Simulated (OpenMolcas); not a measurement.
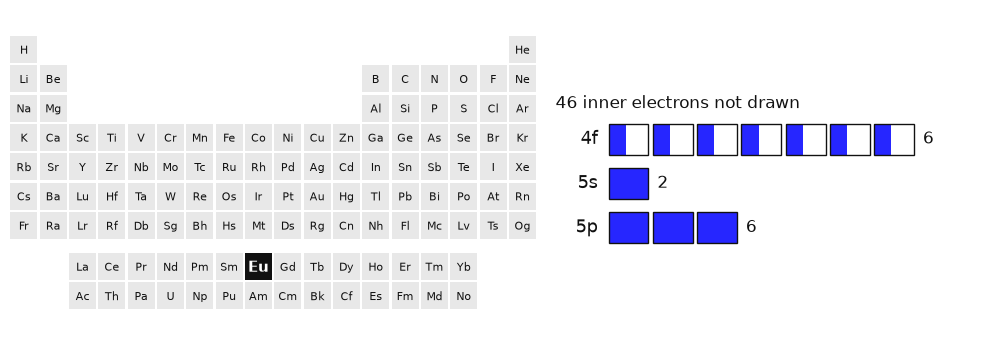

**Figure 1.** Left, the place of europium in the periodic table; right, the outer shells of the leading configuration of the lowest level: a box for each of the 2l + 1 orbitals, shaded by the share of the shell that is filled, with the electron count at the right.

## Multiconfigurational calculation: Eu³⁺ (part 1 of 2)

- system: Eu³⁺, among 4 point charges of −1 e at 2.55 Å, tetrahedron (Td), whose field is part of the energies.
- method: state-averaged CASSCF, active space 6 electrons in the shell 4f, basis ANO-RCC-VTZP, DKH2 scalar Hamiltonian, spin-orbit coupling by RASSI with atomic mean-field integrals (OpenMolcas)

**Input file**
```
&GATEWAY
Coord
1

Eu 0.0 0.0 0.0
Basis=ANO-RCC-VTZP
Group=NoSym
NoMove
AngMom=0.0 0.0 0.0
AMFI
XField
4 Angstrom 0
1.472243 1.472243 1.472243 -1.000000
1.472243 -1.472243 -1.472243 -1.000000
-1.472243 1.472243 -1.472243 -1.000000
-1.472243 -1.472243 1.472243 -1.000000
&SEWARD
&RASSCF
FileOrb=start.orb
Symmetry=1
Spin=7
nActEl=6 0 0
Inactive=27
Ras2=7
CIRoot=7 7 1
SDav=7
CIMx=300
Iter=120 100
PrWF=0.3
OrbListing=Nothing
MaxOrb=0
>>> COPY $Project.JobIph JOB001
&RASSCF
FileOrb=start.orb
Symmetry=1
Spin=5
nActEl=6 0 0
Inactive=27
Ras2=7
CIRoot=140 140 1
SDav=140
CIMx=300
Iter=120 100
PrWF=0.3
OrbListing=Nothing
MaxOrb=0
CIOnly
>>> COPY $Project.JobIph JOB002
&RASSCF
FileOrb=start.orb
Symmetry=1
Spin=3
nActEl=6 0 0
Inactive=27
Ras2=7
CIRoot=162 162 1
SDav=588
CIMx=300
Iter=120 100
PrWF=0.3
OrbListing=Nothing
MaxOrb=0
CIOnly
>>> COPY $Project.JobIph JOB003
&RASSI
NrOfJobIphs=3 7 77 3
1 2 3 4 5 6 7
1 2 3 4 5 6 7 8 9 10 11 12 13 14 15 16 17 18 19 20 21 22 23 24 25 26 27
28 29 30 31 32 33 34 35 36 37 38 39 40 41 42 43 44 45 46 47 48 49 50 51
52 53 54 55 56 57 58 59 60 61 62 63 64 65 66 67 68 69 70 71 72 73 74 75
76 77
1 2 3
IphNames
JOB001
JOB002
JOB003
EJob
SpinOrbit
DIPRint=1.0
SOCoupling=1000.0
Subsets=2
Property=9
'ANGMOM' 1 'ANGMOM' 2 'ANGMOM' 3 'MLTPL  1' 1 'MLTPL  1' 2 'MLTPL  1' 3
'AMFI' 1 'AMFI' 2 'AMFI' 3
SOProperty=3
'ANGMOM' 1 'ANGMOM' 2 'ANGMOM' 3
```

The file start.orb holds starting orbitals from an earlier step. A driver script formed the levels outside the program, from RASSI's spin-orbit matrix and the active-space energies, averaged over the components of each term or state.

Hardware: 1 CPU thread, shared host.

Run as:
```bash
OMP_NUM_THREADS=1 MOLCAS_MEM=2252 MOLCAS_PROJECT=a pymolcas a.inp > a.log  # once for each step of the input, in one work folder
```

**The program's output (extracts)**
```
--- SEWARD ---
Basis set label: EU.ANO-RCC...8S7P5D3F2G1H.

      Electronic valence basis set:
      ------------------
      Associated Effective Charge  63.000000 au
      Associated Actual Charge     63.000000 au
      Nuclear Model: Point charge

      Shell  nPrim  nBasis  Cartesian Spherical Contaminant
         s      25       8        X
         p      22       7        X
         d      15       5                 X
         f      11       3                 X
         g       4       2                 X
         h       2       1                 X
                  Relativistic Douglas-Kroll-Hess integrals:
                    - DKH order of Hamiltonian: 2
                    - DKH order of Properties : 0
                  Atomic mean-field integrals
--- RASSCF ---
Wave function specifications:
      -----------------------------

      Number of closed shell electrons          54
      Number of electrons in active shells       6
      Max number of holes in RAS1 space          0
      Max nr of electrons in RAS3 space          0
      Number of inactive orbitals               27
      Number of active orbitals                  7
      Number of secondary orbitals              70
      Spin quantum number                      3.0
      State symmetry                             1
Orbital specifications:
      -----------------------

      Symmetry species                           1
                                                 a
      Frozen orbitals                            0
      Inactive orbitals                         27
      Active orbitals                            7
      RAS1 orbitals                              0
      RAS2 orbitals                              7
      RAS3 orbitals                              0
      Secondary orbitals                        70
      Deleted orbitals                           0
      Number of basis functions                104
      Number of CSFs                             7
      Number of root(s) required                 7
      Iter CI   SX   CI       RASSCF       Energy    max ROT     max BLB   max BLB  Level Ln srch  Step   QN
          iter iter root      energy       change     param      element    value   shift minimum  type update
 Nr of preliminary CI iterations:   1
      Total energies have been shifted. Add               -10000.00 au
        1   1   11    0  -835.85732317    0.00E+00  -8.42E-02   26  42 1 -2.95E-01*  0.00   0.00    SX    NO
        2   1   12    0  -835.95299672   -9.57E-02* -6.81E-02   24  37 1  1.78E-01*  0.42   0.00    SX    NO
        3   1   12    0  -835.99241666   -3.94E-02*  4.92E-02   17  45 1 -1.25E-01*  0.10   0.00    SX    NO
        4   1   12    0  -836.00263326   -1.02E-02*  4.18E-02   24  37 1  9.59E-02*  0.33   0.00    SX    NO
        5   1   11    0  -836.01223020   -9.60E-03*  1.62E-02   18  43 1  7.25E-02*  0.14   0.57    LS   YES
        6   1   10    0  -836.02442841   -1.22E-02* -1.34E-03   18  43 1  8.75E-03*  0.21   1.10    QN   YES
        7   1    8    0  -836.02453582   -1.07E-04*  1.48E-04   25  48 1  4.74E-04*  0.22   1.03    QN   YES
        8   1    7    0  -836.02453633   -5.08E-07*  9.57E-05   25  48 1  1.95E-04*  0.22   1.37    QN   YES
        9   1    7    0  -836.02453641   -8.09E-08* -4.44E-05   21  54 1 -3.48E-05   0.22   1.03    QN   YES
       10   1    5    0  -836.02453641   -2.59E-09  -1.67E-05   29  35 1 -1.15E-05   0.22   0.80    QN   YES
      Convergence after 10 iterations
       11   1    5    0  -836.02453642   -4.44E-10  -1.67E-05   33  74 1 -1.03E-06   0.22   0.80    QN   YES
      Natural orbitals and occupation numbers for root  1
      sym 1:   1.000000  -0.000000   1.000000   1.000000   1.000000   1.000000   1.000000
      Natural orbitals and occupation numbers for root  2
      sym 1:   1.000000   1.000000   1.000000   1.000000   0.000000   1.000000   1.000000
      Natural orbitals and occupation numbers for root  3
      sym 1:   0.000000   1.000000   1.000000   1.000000   1.000000   1.000000   1.000000
::    RASSCF root number  1 Total energy: -10836.02499025
::    RASSCF root number  2 Total energy: -10836.02455940
::    RASSCF root number  3 Total energy: -10836.02455940
::    RASSCF root number  4 Total energy: -10836.02455940
::    RASSCF root number  5 Total energy: -10836.02436216
::    RASSCF root number  6 Total energy: -10836.02436216
::    RASSCF root number  7 Total energy: -10836.02436216
--- RASSCF ---
Wave function specifications:
      -----------------------------

      Number of closed shell electrons          54
      Number of electrons in active shells       6
      Max number of holes in RAS1 space          0
      Max nr of electrons in RAS3 space          0
      Number of inactive orbitals               27
      Number of active orbitals                  7
      Number of secondary orbitals              70
      Spin quantum number                      2.0
      State symmetry                             1
Orbital specifications:
      -----------------------

      Symmetry species                           1
                                                 a
      Frozen orbitals                            0
      Inactive orbitals                         27
      Active orbitals                            7
      RAS1 orbitals                              0
      RAS2 orbitals                              7
      RAS3 orbitals                              0
      Secondary orbitals                        70
      Deleted orbitals                           0
      Number of basis functions                104
      Number of CSFs                           140
      Number of root(s) required               140
      Iter CI   SX   CI       RASSCF       Energy    max ROT     max BLB   max BLB  Level Ln srch  Step   QN
          iter iter root      energy       change     param      element    value   shift minimum  type update
 Nr of preliminary CI iterations:   1
        1   1    0    0-10835.80162671    0.00E+00   0.00E+00   31  65 1 -1.79E-02*  0.00   0.00    SX    NO
      Natural orbitals and occupation numbers for root  1
      sym 1:   0.789948   0.814141   0.874193   0.938387   0.938049   0.859659   0.785622
      Natural orbitals and occupation numbers for root  2
      sym 1:   0.942957   0.814141   0.850141   0.795817   0.790380   0.863376   0.943188
      Natural orbitals and occupation numbers for root  3
      sym 1:   0.780773   0.893001   0.928654   0.779625   0.873910   0.924284   0.819753
::    RASSCF root number  1 Total energy: -10835.91420482
::    RASSCF root number  2 Total energy: -10835.91420482
::    RASSCF root number  3 Total energy: -10835.91412733
::    RASSCF root number  4 Total energy: -10835.91412733
::    RASSCF root number  5 Total energy: -10835.91412733
::    RASSCF root number  6 Total energy: -10835.89852779
::    RASSCF root number  7 Total energy: -10835.89852001
::    RASSCF root number  8 Total energy: -10835.89852001
::    RASSCF root number  9 Total energy: -10835.89852001
::    RASSCF root number 10 Total energy: -10835.89851580
::    RASSCF root number 11 Total energy: -10835.89851580
::    RASSCF root number 12 Total energy: -10835.89820023
::    RASSCF root number 13 Total energy: -10835.89820023
::    RASSCF root number 14 Total energy: -10835.89820023
::    RASSCF root number 15 Total energy: -10835.89813891
::    RASSCF root number 16 Total energy: -10835.89813891
::    RASSCF root number 17 Total energy: -10835.89813891
::    RASSCF root number 18 Total energy: -10835.89803895
::    RASSCF root number 19 Total energy: -10835.89803895
::    RASSCF root number 20 Total energy: -10835.89801674
::    RASSCF root number 21 Total energy: -10835.89801674
::    RASSCF root number 22 Total energy: -10835.89801674
::    RASSCF root number 23 Total energy: -10835.89258825
::    RASSCF root number 24 Total energy: -10835.89258825
::    RASSCF root number 25 Total energy: -10835.89258825
::    RASSCF root number 26 Total energy: -10835.89246772
::    RASSCF root number 27 Total energy: -10835.89246772
::    RASSCF root number 28 Total energy: -10835.89240291
::    RASSCF root number 29 Total energy: -10835.89240291
::    RASSCF root number 30 Total energy: -10835.89240291
--- RASSCF ---
Wave function specifications:
      -----------------------------

      Number of closed shell electrons          54
      Number of electrons in active shells       6
      Max number of holes in RAS1 space          0
      Max nr of electrons in RAS3 space          0
      Number of inactive orbitals               27
      Number of active orbitals                  7
      Number of secondary orbitals              70
      Spin quantum number                      1.0
      State symmetry                             1
Orbital specifications:
      -----------------------

      Symmetry species                           1
                                                 a
      Frozen orbitals                            0
      Inactive orbitals                         27
      Active orbitals                            7
      RAS1 orbitals                              0
      RAS2 orbitals                              7
      RAS3 orbitals                              0
      Secondary orbitals                        70
      Deleted orbitals                           0
      Number of basis functions                104
      Number of CSFs                           588
      Number of root(s) required               162
      Iter CI   SX   CI       RASSCF       Energy    max ROT     max BLB   max BLB  Level Ln srch  Step   QN
          iter iter root      energy       change     param      element    value   shift minimum  type update
 Nr of preliminary CI iterations:   1
        1   1    0    0-10835.79410009    0.00E+00   0.00E+00   31  65 1 -1.91E-02*  0.00   0.00    SX    NO
      Natural orbitals and occupation numbers for root  1
      sym 1:   0.865057   0.847063   0.851218   0.860878   0.864722   0.855354   0.855709
      Natural orbitals and occupation numbers for root  2
      sym 1:   0.855601   0.846431   0.856757   0.851744   0.859886   0.865514   0.864066
      Natural orbitals and occupation numbers for root  3
      sym 1:   0.865429   0.846562   0.864208   0.860084   0.856672   0.855417   0.851628
::    RASSCF root number  1 Total energy: -10835.82092918
::    RASSCF root number  2 Total energy: -10835.82092918
::    RASSCF root number  3 Total energy: -10835.82092918
::    RASSCF root number  4 Total energy: -10835.81551611
::    RASSCF root number  5 Total energy: -10835.81551611
::    RASSCF root number  6 Total energy: -10835.81551611
::    RASSCF root number  7 Total energy: -10835.81550493
::    RASSCF root number  8 Total energy: -10835.81550493
::    RASSCF root number  9 Total energy: -10835.81549453
::    RASSCF root number 10 Total energy: -10835.81549453
::    RASSCF root number 11 Total energy: -10835.81549453
::    RASSCF root number 12 Total energy: -10835.81548883
::    RASSCF root number 13 Total energy: -10835.81548883
::    RASSCF root number 14 Total energy: -10835.81548883
::    RASSCF root number 15 Total energy: -10835.81548436
::    RASSCF root number 16 Total energy: -10835.81543549
::    RASSCF root number 17 Total energy: -10835.81543549
::    RASSCF root number 18 Total energy: -10835.81543549
::    RASSCF root number 19 Total energy: -10835.81543233
::    RASSCF root number 20 Total energy: -10835.81543233
::    RASSCF root number 21 Total energy: -10835.81536209
::    RASSCF root number 22 Total energy: -10835.81536209
::    RASSCF root number 23 Total energy: -10835.81536209
::    RASSCF root number 24 Total energy: -10835.81536194
::    RASSCF root number 25 Total energy: -10835.81536194
::    RASSCF root number 26 Total energy: -10835.81536194
::    RASSCF root number 27 Total energy: -10835.81123363
::    RASSCF root number 28 Total energy: -10835.81123363
::    RASSCF root number 29 Total energy: -10835.81123363
::    RASSCF root number 30 Total energy: -10835.81121869
```

(Continued in part 2.) Outcome of the run: converged.

Cost: the OpenMolcas run behind this took 79 s of wall time on one thread (processor not recorded).
